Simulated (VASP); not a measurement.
Ta

The calculation's input:

```
PREC = Accurate ; ENCUT = 520
EDIFF = 1E-7 ; ISMEAR = 0
SIGMA = 0.15 ; LREAL = F
LASPH = T ; NELM = 100
ALGO = Fast ; ISIF = 2
LWAVE = F ; LCHARG = T
GGA = PS ; LELF = T
LVHAR = T ; NBANDS = 12
```

Command:

```sh
cat potpaw_PBE.64/Ta_pv/POTCAR > POTCAR
mpirun -np 1 vasp_std > vasp.out
```

Below, planes, directions and counts refer to the conventional cell (a = 3.25 Å, b = 3.25 Å, c = 4.18 Å, α = 90.00°, β = 90.00°, γ = 90.00°).

Space group I4/mmm; changed on purpose from its base cell (strain +0.1000 x Voigt [1, 1, 0, 0, 0, 0], atoms carried along); computed pressure about −28 GPa in this cell.

Level of theory: VASP 6.6.1, Kohn-Sham DFT of a periodic cell, PBEsol, VASP PAW PBE potentials, recommended.

Q: Predict the valence pseudo-density and electron localisation function between the atoms.

A: Ta–Ta (3.10 Å): ρ is about 0.23 e/Å³ halfway; the ELF is about 0.35 at the midpoint.
Ta–Ta (3.25 Å): the density is about 0.2 e/Å³ at the midpoint; the ELF is about 0.35 at the midpoint.

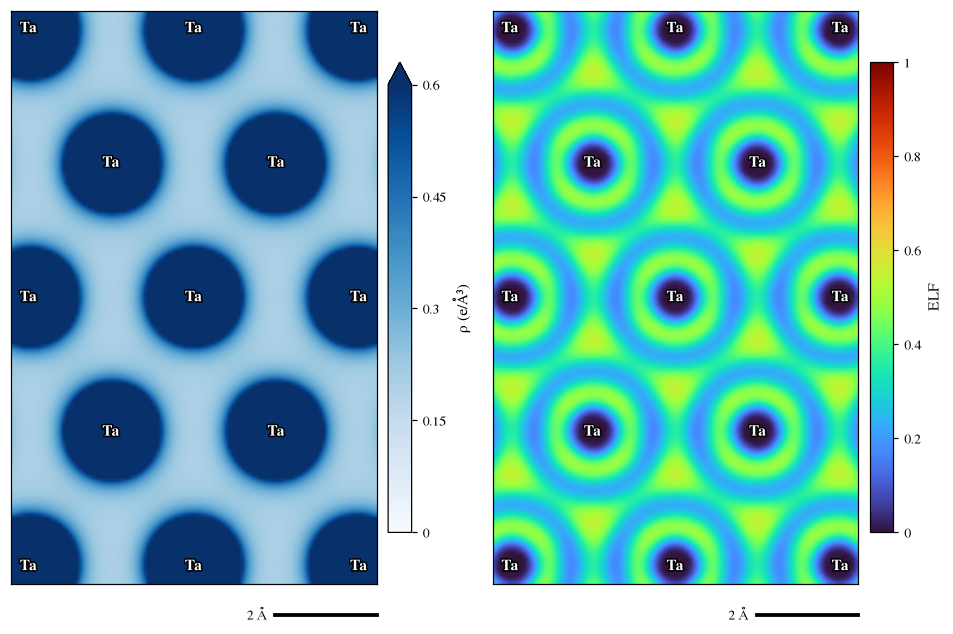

Computed valence pseudo-density and electron localisation function on the (101̄) plane of the conventional cell, in this order. 

The density is the valence pseudo-density of a PAW calculation; it isn't the true density close to the nuclei.

Timing: the PBEsol single point behind this took 1.7 min of wall time on one MPI rank of Intel Xeon 6975P-C (Granite Rapids). The host was shared with other jobs.
